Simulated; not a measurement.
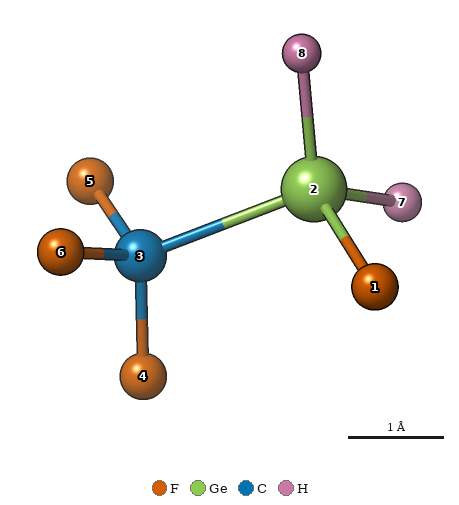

Figure 1. The starting structure (ball-and-stick view, seen at a tilt; atoms are numbered from 1 in the order of the input). Sticks mark near contacts. Bond lengths as drawn: C–F 1.35 to 1.36 Å, C–Ge 2.01 Å, F–Ge 1.76 Å and Ge–H 1.55 Å.

# Geometry relaxation, with input and output: CH$_{2}$F$_{4}$Ge

CH$_{2}$F$_{4}$Ge, SMILES [F][GeH2][C](F)(F)F, computed with RKS PBE0-D4/def2-TZVP.

The geometry: PBE-D4/def2-SVP start. Figures and captions count atoms from 1; the log counts them from 0 in places.

Output
```
Functional definition: PBE0
  name "PBE0"
  cite "Adamo & Barone, J. Chem. Phys. 110, 6158 (1999) doi:10.1063/1.478522"
  cite "Perdew, Burke & Ernzerhof, Phys. Rev. Lett. 77, 3865 (1996) doi:10.1103/PhysRevLett.77.3865"
  parent pbe
  parameter a = 0.25
  parameter kappa = 0.804
  parameter beta = 0.06672455060314922
  exchange = (1 - a)*pbe_x(kappa = kappa, mu = beta*pi^2/3) + a*exact_x
  correlation = pbe_c(beta = beta)
1293 factors; their error is unknown
mean field evaluation 1: about -68439.0197 eV, gradient 5.2e1 eV
mean field evaluation 2: about -68432.7864 eV, gradient 8.6e1 eV
mean field evaluation 4: about -68442.3989 eV, gradient 3.0e0 eV
mean field evaluation 8: about -68442.4073 eV, gradient 4.8e-2 eV
mean field evaluation 16: about -68442.7190 eV, gradient 7.6e-5 eV
mean field -68442.71898839 eV, -2515.2235306821 hartree, gradient 7.6e-5 eV, S^2 0.000000; 0 other end points of the search recorded, 0 dependent functions left out
the calculation of the forces begins
reference -68442.71901080 eV, -2515.2235315056 hartree; 38, 38 occupied and 177, 177 virtual orbitals, 1293 factors
relax step   1: F+E_penalty+E_count = -68442.84447636 eV  Δ(F+E_penalty+E_count) = +0.000e0 eV  max|allowed force component| = 6.859e-1 eV/Å  Δτ_max = 0.0000 Å  (27 SCF iters, accepted)
these checks for a lower state are left out or cut short: starts, cluster_reference, orbital_swaps, neighbouring_geometries, increment
1293 factors; their error is unknown
mean field -68442.74707457 eV, -2515.2245628303 hartree, gradient 1.4e-5 eV, S^2 0.000000; 0 other end points of the search recorded, 0 dependent functions left out
the calculation of the forces begins
reference -68442.74709699 eV, -2515.2245636543 hartree; 38, 38 occupied and 177, 177 virtual orbitals, 1293 factors
relax step   2: F+E_penalty+E_count = -68442.87300870 eV  Δ(F+E_penalty+E_count) = -2.853e-2 eV  max|allowed force component| = 3.089e-1 eV/Å  Δτ_max = 0.0387 Å  (30 SCF iters, accepted)
these checks for a lower state are left out or cut short: starts, cluster_reference, orbital_swaps, neighbouring_geometries, increment
1293 factors; their error is unknown
mean field -68442.75173167 eV, -2515.2247339755 hartree, gradient 1.4e-5 eV, S^2 0.000000; 0 other end points of the search recorded, 0 dependent functions left out
the calculation of the forces begins
reference -68442.75175411 eV, -2515.2247348001 hartree; 38, 38 occupied and 177, 177 virtual orbitals, 1293 factors
relax step   3: F+E_penalty+E_count = -68442.87778212 eV  Δ(F+E_penalty+E_count) = -4.773e-3 eV  max|allowed force component| = 5.506e-2 eV/Å  Δτ_max = 0.0110 Å  (32 SCF iters, accepted)
these checks for a lower state are left out or cut short: starts, cluster_reference, orbital_swaps, neighbouring_geometries, increment
1293 factors; their error is unknown
mean field evaluation 32: about -68442.4403 eV, gradient 5.4e-1 eV
mean field -68442.75191338 eV, -2515.2247406532 hartree, gradient 1.4e-5 eV, S^2 0.000000; 0 other end points of the search recorded, 0 dependent functions left out
the calculation of the forces begins
reference -68442.75193584 eV, -2515.2247414787 hartree; 38, 38 occupied and 177, 177 virtual orbitals, 1293 factors
relax step   4: F+E_penalty+E_count = -68442.87802541 eV  Δ(F+E_penalty+E_count) = -2.433e-4 eV  max|allowed force component| = 3.032e-2 eV/Å  Δτ_max = 0.0090 Å  (32 SCF iters, accepted)
these checks for a lower state are left out or cut short: starts, cluster_reference, orbital_swaps, neighbouring_geometries, increment
1293 factors; their error is unknown
mean field -68442.75196065 eV, -2515.2247423903 hartree, gradient 1.4e-5 eV, S^2 0.000000; 0 other end points of the search recorded, 0 dependent functions left out
the calculation of the forces begins
reference -68442.75198313 eV, -2515.2247432164 hartree; 38, 38 occupied and 177, 177 virtual orbitals, 1293 factors
relax step   5: F+E_penalty+E_count = -68442.87804922 eV  Δ(F+E_penalty+E_count) = -2.382e-5 eV  max|allowed force component| = 2.185e-2 eV/Å  Δτ_max = 0.0046 Å  (32 SCF iters, accepted)
these checks for a lower state are left out or cut short: starts, cluster_reference, orbital_swaps, neighbouring_geometries, increment
1293 factors; their error is unknown
mean field -68442.75197684 eV, -2515.2247429853 hartree, gradient 1.4e-5 eV, S^2 0.000000; 0 other end points of the search recorded, 0 dependent functions left out
the calculation of the forces begins
reference -68442.75199931 eV, -2515.2247438113 hartree; 38, 38 occupied and 177, 177 virtual orbitals, 1293 factors
relax step   6: F+E_penalty+E_count = -68442.87808262 eV  Δ(F+E_penalty+E_count) = -3.339e-5 eV  max|allowed force component| = 9.605e-3 eV/Å  Δτ_max = 0.0018 Å  (32 SCF iters, accepted)
these checks for a lower state are left out or cut short: starts, cluster_reference, orbital_swaps, neighbouring_geometries, increment
1293 factors; their error is unknown
mean field -68442.75197619 eV, -2515.2247429616 hartree, gradient 1.4e-5 eV, S^2 0.000000; 0 other end points of the search recorded, 0 dependent functions left out
the calculation of the forces begins
reference -68442.75199867 eV, -2515.2247437875 hartree; 38, 38 occupied and 177, 177 virtual orbitals, 1293 factors
relax step   7: F+E_penalty+E_count = -68442.87808586 eV  Δ(F+E_penalty+E_count) = -3.240e-6 eV  max|allowed force component| = 8.355e-4 eV/Å  Δτ_max = 0.0011 Å  (32 SCF iters, accepted)
1293 factors; their error is unknown
mean field evaluation 64: about -68442.7520 eV, gradient 4.2e-3 eV
```

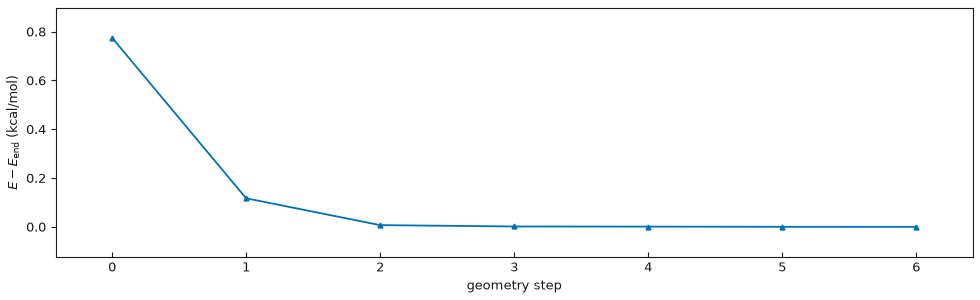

Figure 2. Progress of the relaxation, step by step (the first geometry is step 0 here and step 1 in the log).

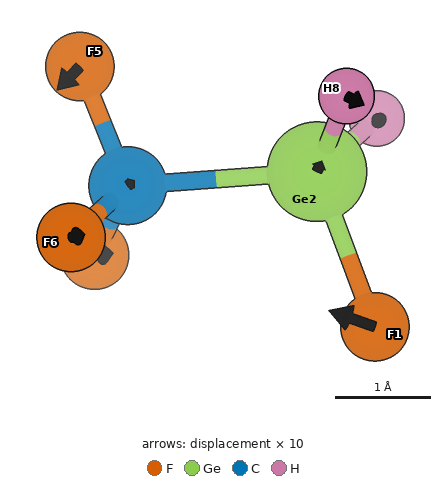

Figure 3. The starting structure with the displacements as black arrows, magnified 10 times (ball-and-stick view, seen on its broad side). The two geometries are laid on each other by the best rigid fit. After 6 geometry steps the energy has fallen by 0.78 kcal/mol. Largest force component: 0.69 eV/Å at the start, 0.00084 eV/Å at the end. The atom that moves furthest after the best rigid fit is F1 (0.053 Å). Largest moves by element: F 0.053 Å, H 0.023 Å, Ge 0.013 Å, C 0.010 Å. Among the contacts that change: F1–Ge2 1.758 → 1.733 Å, Ge2–H7 1.545 → 1.529 Å, C3–F5 1.362 → 1.346 Å, C3–F4 1.351 → 1.338 Å. (Atoms are counted from 1 in the order of the input.)

```
mean field -68442.75197619 eV, -2515.2247429616 hartree, gradient 1.4e-5 eV, S^2 0.000000; 1 other end points of the search recorded, 0 dependent functions left out
the calculation of the forces begins
reference -68442.75199867 eV, -2515.2247437875 hartree; 38, 38 occupied and 177, 177 virtual orbitals, 1293 factors
Total energy: -68442.87810833 eV, -2515.2293782322 hartree
Atom 0 at    -1.251219    -1.751951     0.323457 Å, force     0.000393     0.000218    -0.000123 eV/Å
Atom 1 at     0.279231    -0.961997     0.133978 Å, force    -0.000628     0.000015    -0.000045 eV/Å
Atom 2 at    -0.166258     0.973354    -0.155734 Å, force     0.000203    -0.000836     0.000071 eV/Å
Atom 3 at    -0.911982     1.164369    -1.249839 Å, force    -0.000135     0.000138     0.000063 eV/Å
Atom 4 at     0.965693     1.684652    -0.313528 Å, force     0.000111     0.000346    -0.000175 eV/Å
Atom 5 at    -0.827687     1.502571     0.879655 Å, force    -0.000024     0.000117     0.000055 eV/Å
Atom 6 at     0.948946    -1.537555    -1.114532 Å, force     0.000078    -0.000029    -0.000212 eV/Å
Atom 7 at     1.055274    -1.130543     1.440844 Å, force     0.000002     0.000030     0.000365 eV/Å
Dipole moment:     0.451937    -0.198707     0.012852 e Å
```

Trajectory as extended XYZ (Å, eV, eV/Å), 7 frames, from step=1 to step=7
```
8
Properties=species:S:1:pos:R:3:forces:R:3 step=1 energy=-68442.84448
F    -1.2613   -1.8034    0.3337    0.5982   0.3883  -0.0890
Ge    0.2667   -0.9583    0.1320   -0.2638  -0.4331   0.0844
C    -0.1731    0.9802   -0.1575   -0.0966   0.2393  -0.0351
F    -0.9168    1.1837   -1.2667    0.3981   0.0351   0.6042
F     0.9947    1.6641   -0.3089   -0.6859  -0.2052   0.0631
F    -0.8339    1.5174    0.8917    0.3576  -0.1449  -0.6210
H     0.9538   -1.5311   -1.1279   -0.1459   0.1016   0.2209
H     1.0619   -1.1096    1.4480   -0.1618   0.0188  -0.2273
8
Properties=species:S:1:pos:R:3:forces:R:3 step=2 energy=-68442.87301
F    -1.2547   -1.7659    0.3270    0.2893   0.1386  -0.0333
Ge    0.2816   -0.9632    0.1334   -0.3089  -0.1380   0.0317
C    -0.1721    0.9688   -0.1557   -0.0182   0.3043  -0.0407
F    -0.9139    1.1759   -1.2556    0.1501  -0.0681   0.2261
F     0.9756    1.6697   -0.3096   -0.2271  -0.1048   0.0260
F    -0.8315    1.5096    0.8819    0.1354  -0.1282  -0.2101
H     0.9491   -1.5329   -1.1203   -0.0079   0.0045   0.0318
H     1.0578   -1.1191    1.4432   -0.0127  -0.0083  -0.0316
8
Properties=species:S:1:pos:R:3:forces:R:3 step=3 energy=-68442.87778
F    -1.2478   -1.7633    0.3265    0.0118   0.0244  -0.0051
Ge    0.2767   -0.9610    0.1333   -0.0313  -0.0382   0.0091
C    -0.1681    0.9726   -0.1559    0.0437   0.0551  -0.0057
F    -0.9098    1.1701   -1.2503   -0.0156  -0.0083  -0.0309
F     0.9696    1.6788   -0.3110   -0.0318  -0.0243   0.0052
F    -0.8279    1.5052    0.8778   -0.0095   0.0012   0.0275
H     0.9457   -1.5347   -1.1143    0.0149  -0.0078  -0.0250
H     1.0536   -1.1248    1.4383    0.0177  -0.0021   0.0250
8
Properties=species:S:1:pos:R:3:forces:R:3 step=4 energy=-68442.87802
F    -1.2501   -1.7548    0.3250   -0.0054  -0.0047   0.0011
Ge    0.2784   -0.9621    0.1338   -0.0033  -0.0001  -0.0006
C    -0.1680    0.9724   -0.1558    0.0303   0.0012   0.0014
F    -0.9108    1.1670   -1.2505   -0.0093  -0.0005  -0.0132
F     0.9676    1.6796   -0.3113   -0.0084   0.0062  -0.0010
F    -0.8287    1.5032    0.8787   -0.0075   0.0049   0.0115
H     0.9477   -1.5357   -1.1157    0.0021  -0.0032   0.0000
H     1.0559   -1.1268    1.4402    0.0015  -0.0038   0.0007
8
Properties=species:S:1:pos:R:3:forces:R:3 step=5 energy=-68442.87805
F    -1.2505   -1.7526    0.3244   -0.0052  -0.0019   0.0006
Ge    0.2792   -0.9618    0.1338    0.0040  -0.0072   0.0004
C    -0.1676    0.9734   -0.1559    0.0219   0.0193  -0.0019
F    -0.9115    1.1669   -1.2503   -0.0055  -0.0097  -0.0078
F     0.9658    1.6838   -0.3122   -0.0040  -0.0064   0.0009
F    -0.8289    1.5035    0.8787   -0.0042  -0.0057   0.0095
H     0.9489   -1.5393   -1.1142   -0.0031   0.0065   0.0014
H     1.0566   -1.1310    1.4400   -0.0038   0.0052  -0.0031
8
Properties=species:S:1:pos:R:3:forces:R:3 step=6 energy=-68442.87808
F    -1.2512   -1.7522    0.3242   -0.0008  -0.0008   0.0002
Ge    0.2790   -0.9621    0.1339    0.0038   0.0014  -0.0005
C    -0.1666    0.9733   -0.1558    0.0096   0.0023   0.0003
F    -0.9113    1.1651   -1.2503   -0.0025  -0.0010  -0.0035
F     0.9659    1.6844   -0.3125   -0.0046  -0.0033   0.0006
F    -0.8285    1.5024    0.8792   -0.0014   0.0002   0.0029
H     0.9485   -1.5380   -1.1149   -0.0018   0.0012   0.0021
H     1.0561   -1.1300    1.4405   -0.0022  -0.0001  -0.0020
8
Properties=species:S:1:pos:R:3:forces:R:3 step=7 energy=-68442.87809
F    -1.2512   -1.7520    0.3235    0.0004   0.0002  -0.0001
Ge    0.2792   -0.9620    0.1340   -0.0006   0.0000   0.0000
C    -0.1663    0.9734   -0.1557    0.0002  -0.0008   0.0001
F    -0.9120    1.1644   -1.2498   -0.0001   0.0001   0.0001
F     0.9657    1.6847   -0.3135    0.0001   0.0003  -0.0002
F    -0.8277    1.5026    0.8797    0.0000   0.0001   0.0001
H     0.9489   -1.5376   -1.1145    0.0001   0.0000  -0.0002
H     1.0553   -1.1305    1.4408    0.0000   0.0000   0.0004
```

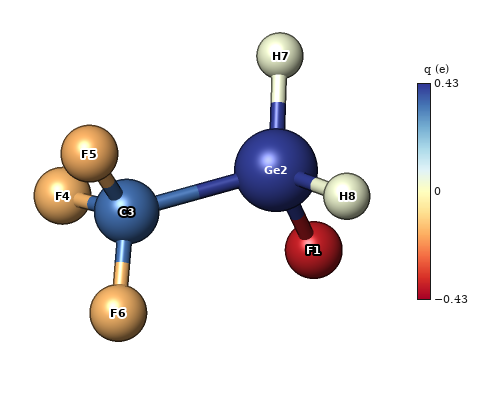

Figure 4. Mulliken charges, as the colour of each atom (ball-and-stick view, seen at a tilt; atoms are numbered from 1 in the order of the input). By element: F −0.37 to −0.15, Ge +0.41, C +0.35 and H +0.03 e.

This output came from the following input.

Input file
```yaml
crystal:
  periodic: [false, false, false]
  atoms:
    - {symbol: F, position_ang: [-1.261348, -1.803401, 0.333650]}
    - {symbol: Ge, position_ang: [0.266722, -0.958344, 0.131975]}
    - {symbol: C, position_ang: [-0.173057, 0.980180, -0.157469]}
    - {symbol: F, position_ang: [-0.916816, 1.183706, -1.266731]}
    - {symbol: F, position_ang: [0.994707, 1.664070, -0.308947]}
    - {symbol: F, position_ang: [-0.833852, 1.517392, 0.891730]}
    - {symbol: H, position_ang: [0.953780, -1.531093, -1.127924]}
    - {symbol: H, position_ang: [1.061862, -1.109610, 1.448017]}
basis:
  gaussian: {orbitals: def2-TZVP}
hamiltonian: {xc: pbe0, dispersion: d4}
relax: {f_tol: 0.005, max_steps: 150}
```

Launch command:
```bash
dft run in.yaml --threads 4 --pin off --events-out ev --progress --plain --max-ram 10444MiB
```

Summary

```tsv
quantity	value
outcome	converged
total energy	−68442.8781 eV
mean-field energy	−68442.7520 eV
dispersion energy	−0.1261 eV
SCF solution under orbital rotations	stable
largest force (length of the vector) at the end	0.001 eV/Å
dipole moment	2.37 D
hardware	4 threads of Arm Neoverse V1, 23 GiB of memory available, shared host
wall time	29 s (CPU time 1.8 min)
peak memory	0.63 GiB
```
